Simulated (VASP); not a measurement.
# Y2Ti2S2O5: the band gap up a ladder of functionals, part 3 of 4

How does the gap of Y2Ti2S2O5 depend on the functional? The start is a computed cell from the Materials Project.

VASP 6.6.1, plane waves and PAW; the level of theory is named at each step.

So far, least gap on mesh and path (eV): step 2 (bands, level LDA, k 4×4×4) 0.659; step 3 (bands, level r2SCAN, k 4×4×4) 1.19; step 4 (bands, level TB-mBJ, k 4×4×4) 1.67.

## Step 5: Bands with SCAN, k 4×4×4

This step: SCAN; plane waves and PAW (Y_sv, Ti_sv, S, O) (VASP 6.6.1).

SCAN adds the kinetic-energy density; it is numerically more delicate than r2SCAN.

Input file INCAR:

```
SYSTEM = Y2Ti2S2O5
PREC = Accurate
ENCUT = 520
EDIFF = 1E-06
NELM = 100
ISMEAR = 0
SIGMA = 0.02
LREAL = .FALSE.
ALGO = Normal
METAGGA = SCAN
LASPH = .TRUE.
NBANDS = 70
LORBIT = 11
LWAVE = .FALSE.
LCHARG = .FALSE.
KPAR = 8
```

Input file POSCAR:

```
Y2Ti2S2O5
1.0
    0.0000000000     -3.7960040000      0.0000000000
   -3.7960040000      0.0000000000      0.0000000000
    1.8980020000     -1.8980020000    -11.5453300000
Y Ti S O
2 2 2 5
Direct
    0.6666980000      0.3333020000      0.6666040000
    0.3333020000      0.6666980000      0.3333960000
    0.9214930000      0.0785070000      0.1570140000
    0.0785070000      0.9214930000      0.8429860000
    0.7947520000      0.2052480000      0.4104960000
    0.2052480000      0.7947520000      0.5895040000
    0.0000000000      0.0000000000      0.0000000000
    0.9008050000      0.5991950000      0.1983900000
    0.5991950000      0.9008050000      0.8016100000
    0.4008050000      0.0991950000      0.1983900000
    0.0991950000      0.4008050000      0.8016100000
```

Input file KPOINTS:

```
Automatic mesh
0
Gamma
4 4 4
0 0 0
```

Input file KPOINTS_OPT:

```
Line mode
12
Line-mode
Reciprocal
  0.00000000   0.00000000   0.00000000 GAMMA
 -0.50000000  -0.50000000   0.00000000 X

 -0.50000000  -0.50000000   0.00000000 X
 -0.48648704  -0.51351296   0.01351296 Y

 -0.48648704  -0.51351296   0.01351296 Y
  0.00000000  -0.51351296   0.25675648 S

  0.00000000  -0.51351296   0.25675648 S
  0.00000000   0.00000000   0.00000000 GAMMA

  0.00000000   0.00000000   0.00000000 GAMMA
  0.00000000   0.00000000  -0.50000000 Z

  0.00000000   0.00000000  -0.50000000 Z
  0.00000000  -0.48648704  -0.25675648 S1

  0.00000000  -0.48648704  -0.25675648 S1
  0.00000000  -0.50000000   0.00000000 N

  0.00000000  -0.50000000   0.00000000 N
 -0.50000000  -0.50000000  -0.25000000 P

 -0.50000000  -0.50000000  -0.25000000 P
 -0.48648704  -0.48648704  -0.50000000 Y1

 -0.48648704  -0.48648704  -0.50000000 Y1
  0.00000000   0.00000000  -0.50000000 Z

 -0.50000000  -0.50000000   0.00000000 X
 -0.50000000  -0.50000000  -0.25000000 P
```

Potentials, in the order of the species: Y_sv, Ti_sv, S and O (PBE family, release 64).

Command:

```bash
$ mpirun -np 8 vasp_std
```

Log:

```text
[... set-up lines as in an earlier step ...]
 entering main loop
       N       E                     dE             d eps       ncg     rms          rms(c)
DAV:   1     0.833875837293E+03    0.83388E+03   -0.42319E+04  1820   0.135E+03
DAV:   2    -0.822873134673E+02   -0.91616E+03   -0.84791E+03  1914   0.395E+02
DAV:   3    -0.208110573654E+03   -0.12582E+03   -0.12294E+03  2278   0.143E+02
DAV:   4    -0.220120001928E+03   -0.12009E+02   -0.11908E+02  3176   0.364E+01
[...]
DAV:  18    -0.173673841089E+03   -0.54173E-05   -0.47892E-07  1276   0.302E-03    0.119E-03
DAV:  19    -0.173673839934E+03    0.11555E-05   -0.12638E-07  1208   0.219E-03    0.593E-04
DAV:  20    -0.173673839988E+03   -0.53858E-07   -0.34102E-08  1132   0.800E-04
   1 F= -.17367384E+03 E0= -.17367384E+03  d E =-.878756E-29
 Start KPOINTS_OPT (optional k-point list driver)
k-point batch [1-13\132]
       N       E                     dE             ncg
DAV:   1    -0.185706392058E+04   -0.25753E+05     1820
DAV:   2    -0.132279297478E+05   -0.11371E+05     1932
DAV:   3    -0.147341977948E+05   -0.15063E+04     2290
DAV:   4    -0.148875853464E+05   -0.15339E+03     2744
DAV:   5    -0.148951262144E+05   -0.75409E+01     2456
DAV:   6    -0.148952999038E+05   -0.17369E+00     2592
DAV:   7    -0.148953039664E+05   -0.40626E-02     2400
DAV:   8    -0.148953040259E+05   -0.59517E-04     2552
DAV:   9    -0.148953040268E+05   -0.86878E-06     1704
[...]
k-point batch [131-132\132]
       N       E                     dE             ncg
DAV:   1     0.320450515494E+05   -0.68161E+04      280
DAV:   2     0.303020982264E+05   -0.17430E+04      296
DAV:   3     0.300666434261E+05   -0.23545E+03      364
DAV:   4     0.300436636073E+05   -0.22980E+02      408
DAV:   5     0.300426026527E+05   -0.10610E+01      392
DAV:   6     0.300425787519E+05   -0.23901E-01      386
DAV:   7     0.300425781389E+05   -0.61295E-03      384
DAV:   8     0.300425781302E+05   -0.87006E-05      376
DAV:   9     0.300425781301E+05   -0.14564E-06      288
```

Run time: 6.1 min. Hardware: 8 MPI ranks of Intel Xeon 6975P-C (Granite Rapids), shared host; peak memory 4 GiB.

From OUTCAR (step 5):

```text
  Total       -3.4991582     -3.4991582     -3.5706780      0.0000000      0.0000000     -0.0000000
  in kB      -33.6988041    -33.6988041    -34.3875788      0.0000000      0.0000000     -0.0000000
  external PRESSURE =     -33.9283957 kB  Pullay stress =       0.0000000 kB

 POSITION                                       TOTAL-FORCE (eV/Angst)
 -----------------------------------------------------------------------------------
     -0.00000     -3.79600     -7.69616        -0.000000      0.000000     -0.207363
     -1.89800     -1.89800     -3.84917         0.000000     -0.000000      0.207363
     -0.00000     -3.79600     -1.81278         0.000000     -0.000000      0.137931
     -1.89800     -1.89800     -9.73255        -0.000000      0.000000     -0.137931
      0.00000     -3.79600     -4.73931         0.000000     -0.000000      0.161422
     -1.89800     -1.89800     -6.80602        -0.000000      0.000000     -0.161422
      0.00000      0.00000      0.00000         0.000000      0.000000     -0.000000
     -1.89800     -3.79600     -2.29048         0.000000     -0.000000     -0.081940
     -1.89800     -3.79600     -9.25485        -0.000000      0.000000      0.081940
      0.00000     -1.89800     -2.29048         0.000000     -0.000000     -0.081940
      0.00000     -1.89800     -9.25485        -0.000000      0.000000      0.081940
 -----------------------------------------------------------------------------------
    total drift:                                0.000000      0.000000     -0.000000

  FREE ENERGIE OF THE ION-ELECTRON SYSTEM (eV)
  ---------------------------------------------------
  free  energy   TOTEN  =      -173.6738399878 eV

  energy  without entropy=     -173.6738399878  energy(sigma->0) =     -173.67383999

[... 2 parts as in an earlier step ...]

[... 1 further part left out ...]
[key lines of the parts left out:]
E-fermi :   3.9942
```

At this level the cell is under a tension of 3.4 GPa, so at these settings it is away from equilibrium.

The electronic bands at the labelled points (eV, zero at the valence-band top; v1 is the highest filled band, c1 the lowest empty one):

```tsv
point	v4	v3	v2	v1	c1	c2	c3	c4
Γ	-1.29	-0.28	0.00	0.00	1.20	1.22	2.40	2.40
X	-1.48	-1.47	-1.22	-1.20	2.05	2.05	2.76	3.14
Y	-1.48	-1.48	-1.22	-1.20	2.05	2.05	2.76	3.14
S	-1.39	-1.35	-0.87	-0.83	2.02	2.46	2.57	2.60
Γ	-1.29	-0.28	0.00	0.00	1.20	1.22	2.40	2.40
Z	-1.28	-0.37	0.00	0.00	1.20	1.22	2.41	2.41
S1	-1.39	-1.35	-0.87	-0.83	2.02	2.46	2.57	2.60
N	-1.37	-1.37	-0.92	-0.78	2.02	2.46	2.57	2.60
P	-1.48	-1.47	-1.21	-1.21	2.05	2.05	2.77	3.08
Y1	-1.48	-1.48	-1.22	-1.20	2.05	2.05	2.76	3.14
Z	-1.28	-0.37	0.00	0.00	1.20	1.22	2.41	2.41
jump to X	-1.48	-1.47	-1.22	-1.20	2.05	2.05	2.76	3.14
P	-1.48	-1.47	-1.21	-1.21	2.05	2.05	2.77	3.08
```

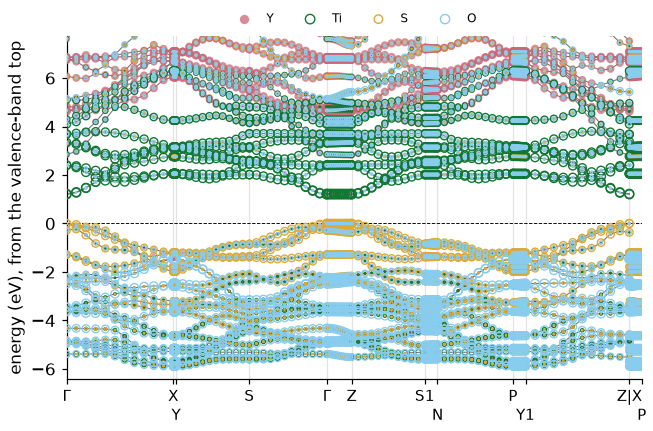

Electronic bands along the path; dots are coloured as in the legend, and their area grows with the weight.

The gap is 1.20 eV, direct at Γ. Against LDA that is +0.54 eV; this run took 3.1 times the core time.

## Step 6: Starting orbitals for the hybrid

This step: LDA; plane waves and PAW (Y_sv, Ti_sv, S, O) (VASP 6.6.1).

A hybrid converges badly from random orbitals, so a cheap semilocal run writes a WAVECAR on the same mesh first.

Input file INCAR:

```
SYSTEM = Y2Ti2S2O5
PREC = Accurate
ENCUT = 520
EDIFF = 1E-05
NELM = 100
ISMEAR = 0
SIGMA = 0.02
LREAL = .FALSE.
ALGO = Normal
GGA = CA
NBANDS = 55
LASPH = .TRUE.
LORBIT = 11
LWAVE = .TRUE.
LCHARG = .FALSE.
KPAR = 8
```

POSCAR is that of step 5.

KPOINTS is that of step 5.

Command:

```bash
$ mpirun -np 8 vasp_std
```

Log:

```text
[banner, memory and clock lines left out]
running    8 mpi-ranks, on    1 nodes
 distrk:  each k-point on    1 cores,    8 groups
 distr:  one band on    1 cores,    1 groups

 POSCAR found type information on POSCAR Y TiS O
 POSCAR found :  4 types and      11 ions
 [... a notice as in an earlier step ...]

 [... a notice as in an earlier step ...]

 LDA part: xc-table for (Slater(with rela. corr.)+CA(PZ))
 , standard interpolation
 POSCAR, INCAR and KPOINTS ok, starting setup
 FFT: planning ... GRIDC
 FFT: planning ... GRID_SOFT
 FFT: planning ... GRID
 WAVECAR not read
 entering main loop
       N       E                     dE             d eps       ncg     rms          rms(c)
DAV:   1     0.966790078940E+03    0.96679E+03   -0.43622E+04  1430   0.168E+03
DAV:   2     0.266826414524E+02   -0.94011E+03   -0.89987E+03  1612   0.481E+02
DAV:   3    -0.112136609050E+03   -0.13882E+03   -0.13711E+03  1873   0.170E+02
DAV:   4    -0.122794713490E+03   -0.10658E+02   -0.10640E+02  2332   0.444E+01
DAV:   5    -0.123341652456E+03   -0.54694E+00   -0.54672E+00  2092   0.787E+00    0.501E+01
DAV:   6    -0.102668059362E+03    0.20674E+02   -0.12076E+02  2144   0.680E+01    0.354E+01
DAV:   7    -0.102980370936E+03   -0.31231E+00   -0.29831E+01  1948   0.293E+01    0.262E+01
DAV:   8    -0.103510708057E+03   -0.53034E+00   -0.12843E+01  2029   0.229E+01    0.111E+01
DAV:   9    -0.102299580035E+03    0.12111E+01   -0.87138E+00  1996   0.169E+01    0.176E+00
DAV:  10    -0.102284179723E+03    0.15400E-01   -0.50330E-01  1896   0.366E+00    0.100E+00
DAV:  11    -0.102280851159E+03    0.33286E-02   -0.59726E-02  1858   0.147E+00    0.596E-01
DAV:  12    -0.102279843239E+03    0.10079E-02   -0.12443E-02  1895   0.662E-01    0.207E-01
DAV:  13    -0.102279886011E+03   -0.42771E-04   -0.26604E-03  2198   0.240E-01    0.120E-01
DAV:  14    -0.102279907786E+03   -0.21775E-04   -0.53267E-04  2068   0.135E-01    0.500E-02
DAV:  15    -0.102279914055E+03   -0.62690E-05   -0.13877E-04  1839   0.738E-02    0.270E-02
DAV:  16    -0.102279910586E+03    0.34693E-05   -0.49443E-05  1676   0.449E-02
   1 F= -.10227991E+03 E0= -.10227991E+03  d E =-.406997E-33
 writing wavefunctions
```

Run time: 21 s. Hardware: 8 MPI ranks; peak memory 2.5 GiB; 2.1 min of CPU time.

From OUTCAR (step 6):

```text
   k-points           NKPTS =     13   k-points in BZ     NKDIM =     13   number of bands    NBANDS=     55

   NELECT =      88.0000    total number of electrons

 E-fermi :   4.0094

 k-point     1 :       0.0000    0.0000    0.0000
  band No.  band energies     occupation
    ...
     40       2.5553      2.00000
     41       2.5553      2.00000
     42       3.5128      2.00000
     43       3.8417      2.00000
     44       3.8417      2.00000
     45       4.5008      0.00000
     46       4.5251      0.00000
     47       5.7598      0.00000
     48       5.7598      0.00000
     49       6.1218      0.00000
    ...

  Total       -9.1875397     -9.1875397     -8.9853907      0.0000000      0.0000000     -0.0000000
  in kB      -88.4810232    -88.4810232    -86.5342185      0.0000000      0.0000000     -0.0000000
  external PRESSURE =     -87.8320883 kB  Pullay stress =       0.0000000 kB

 POSITION                                       TOTAL-FORCE (eV/Angst)
 -----------------------------------------------------------------------------------
     -0.00000     -3.79600     -7.69616        -0.000000      0.000000     -0.417456
     -1.89800     -1.89800     -3.84917         0.000000     -0.000000      0.417456
     -0.00000     -3.79600     -1.81278        -0.000000      0.000000     -0.017546
     -1.89800     -1.89800     -9.73255         0.000000     -0.000000      0.017546
      0.00000     -3.79600     -4.73931         0.000000     -0.000000      0.119231
     -1.89800     -1.89800     -6.80602        -0.000000      0.000000     -0.119231
      0.00000      0.00000      0.00000         0.000000      0.000000      0.000000
     -1.89800     -3.79600     -2.29048         0.000000     -0.000000     -0.164382
     -1.89800     -3.79600     -9.25485        -0.000000      0.000000      0.164382
      0.00000     -1.89800     -2.29048         0.000000     -0.000000     -0.164382
      0.00000     -1.89800     -9.25485        -0.000000      0.000000      0.164382
 -----------------------------------------------------------------------------------
    total drift:                                0.000000      0.000000     -0.000000

  FREE ENERGIE OF THE ION-ELECTRON SYSTEM (eV)
  ---------------------------------------------------
  free  energy   TOTEN  =      -102.2799105856 eV

  energy  without entropy=     -102.2799105856  energy(sigma->0) =     -102.27991059

[... 7 parts as in an earlier step ...]

[... 9 further parts left out ...]
```

The gap is read on the k-mesh alone, so it is an upper bound where the band edges lie off the mesh.

A gap read on the k-mesh alone can miss the band edges.

Numbers from this step:

```
electronic steps               : 16
bands                          : 55
free energy (TOTEN)            : -102.2799 eV
Fermi energy                   : 4.009 eV
pressure                       : -8.783 GPa
gap on the k-mesh              : 0.6591 eV
least direct gap on the k-mesh : 0.6591 eV
```

Force by atom:

```tsv
atom	x (eV/Å)	y (eV/Å)	z (eV/Å)	size
Y1	0.000	0.000	-0.417	0.417
Y2	0.000	0.000	0.417	0.417
Ti3	0.000	0.000	-0.018	0.018
Ti4	0.000	0.000	0.018	0.018
S5	0.000	0.000	0.119	0.119
S6	0.000	0.000	-0.119	0.119
O7	0.000	0.000	0.000	0.000
O8	0.000	0.000	-0.164	0.164
O9	0.000	0.000	0.164	0.164
O10	0.000	0.000	-0.164	0.164
O11	0.000	0.000	0.164	0.164
```

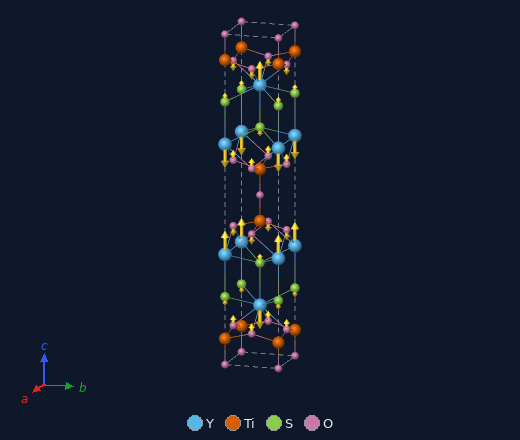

Force as arrows, the longest 0.417 eV/Å. Some periodic images of atoms are drawn too.

## Step 7: Bands with HSE06, k 4×4×4

This step: HSE06; plane waves and PAW (Y_sv, Ti_sv, S, O) (VASP 6.6.1).

HSE06 mixes in a quarter of exact exchange at short range, at far higher cost; in semiconductors this cures much of the gap error, while metals seldom gain.

Input file INCAR:

```
SYSTEM = Y2Ti2S2O5
PREC = Accurate
ENCUT = 520
EDIFF = 1E-06
NELM = 100
ISMEAR = 0
SIGMA = 0.02
LREAL = .FALSE.
ALGO = Normal
LHFCALC = .TRUE.
AEXX = 0.25
GGA = PE
HFSCREEN = 0.2
LASPH = .TRUE.
NBANDS = 55
PRECFOCK = Fast
LORBIT = 11
LWAVE = .FALSE.
LCHARG = .FALSE.
KPAR = 8
```

POSCAR is that of step 6.

KPOINTS is that of step 6.

Edit KPOINTS_OPT of step 5 so:

```diff
@@ -1,3 +1,3 @@
 Line mode
-12
+6
 Line-mode
```

The WAVECAR or CHGCAR of an earlier step is read.

Command:

```bash
$ mpirun -np 8 vasp_std
```

Log:

```text
[banner, memory and clock lines left out]
running    8 mpi-ranks, on    1 nodes
[...]
[... a notice as in an earlier step ...]

 LDA part: xc-table for (Slater+PW92), standard interpolation
 found WAVECAR, reading the header
 POSCAR, INCAR and KPOINTS ok, starting setup
[...]
reading WAVECAR
 the WAVECAR file was read successfully
 initial charge from wavefunction
 entering main loop
       N       E                     dE             d eps       ncg     rms          rms(c)
DAV:   1    -0.113834626173E+03   -0.11383E+03   -0.66737E+00  1566   0.151E+01    0.598E+00
DAV:   2    -0.113402878397E+03    0.43175E+00   -0.11904E+00  1987   0.950E+00    0.279E+00
DAV:   3    -0.113456784972E+03   -0.53907E-01   -0.33753E-01  1862   0.264E+00    0.220E+00
DAV:   4    -0.113438660757E+03    0.18124E-01   -0.69017E-02  1881   0.218E+00    0.125E+00
[...]
DAV:  12    -0.113440396099E+03   -0.21320E-05   -0.13785E-06  1120   0.804E-03    0.114E-02
DAV:  13    -0.113440397326E+03   -0.12277E-05   -0.78278E-07   904   0.494E-03    0.684E-03
DAV:  14    -0.113440398002E+03   -0.67571E-06   -0.41976E-07   890   0.373E-03
   1 F= -.11344040E+03 E0= -.11344040E+03  d E =-.176055E-48
 Start KPOINTS_OPT (optional k-point list driver)
k-point batch [1-13\66]
       N       E                     dE             ncg
DAV:   1    -0.133459479687E+04   -0.34468E+05     1430
DAV:   2    -0.137699593437E+05   -0.12435E+05     1437
DAV:   3    -0.159082432662E+05   -0.21383E+04     1869
DAV:   4    -0.162779265280E+05   -0.36968E+03     2035
[...]
DAV:   9    -0.163064291310E+05   -0.91854E-04     2023
DAV:  10    -0.163064291367E+05   -0.56252E-05     1249
DAV:  11    -0.163064291372E+05   -0.50446E-06     1147
[...]
k-point batch [53-65\66]
       N       E                     dE             ncg
```

The job ended after 1.5 h (8 MPI ranks).

The run was cut off at its time limit.

More ranks or a longer limit would be the way on.

(Continued in part 4 of 4.)

[Lines on the potential files, build, host, timing and source positions are cut from VASP's logs without a mark.]

[Logs are printed without paths, hosts, clocks, repeated set-up lines and the standing remarks that a program may print on its own settings, such as how far it seeks lower states.]

[Hosts, paths, dates, database ids (printed as entryN), source tags and the programs' standing remarks are cut or masked in the printed files.]

[A measured line is paired with the nearest computed mode of its activity, which favours agreement.]

[In band tables of VASP the shares of atoms and orbitals are scaled to a sum of 1 inside the atoms' spheres.]
